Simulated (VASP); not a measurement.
# Bands of GaN along high-symmetry lines

GaN, hexagonal, space group P6₃mc (No. 186), with a = 3.197 Å and c = 5.207 Å. These bands were calculated in VASP with the PBE functional (a plane-wave cutoff of 460 eV and 8 × 8 × 4 k-points). Dots are the computed points. Zero is the top of the valence band.

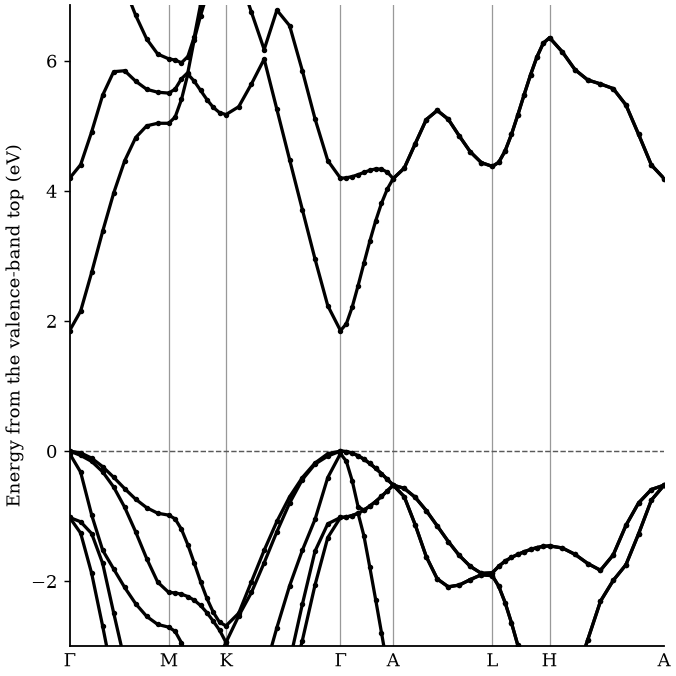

## Questions

1. Where on the path does the valence band peak?
2. Where does the lowest empty state lie?
3. Is the gap on this path direct, and how large is it?

## Answers

1. At Γ.
2. At Γ.
3. Direct, 1.85 eV.

PBE as a rule gives too small a gap, so the measured one is probably larger.

The run (VASP, SCF and bands, PBE, GaN, 4 atoms, k-mesh 8×8×4, cutoff 460 eV) took 10 s on 8 MPI ranks of Intel Xeon Platinum 8488C (Sapphire Rapids), shared host.
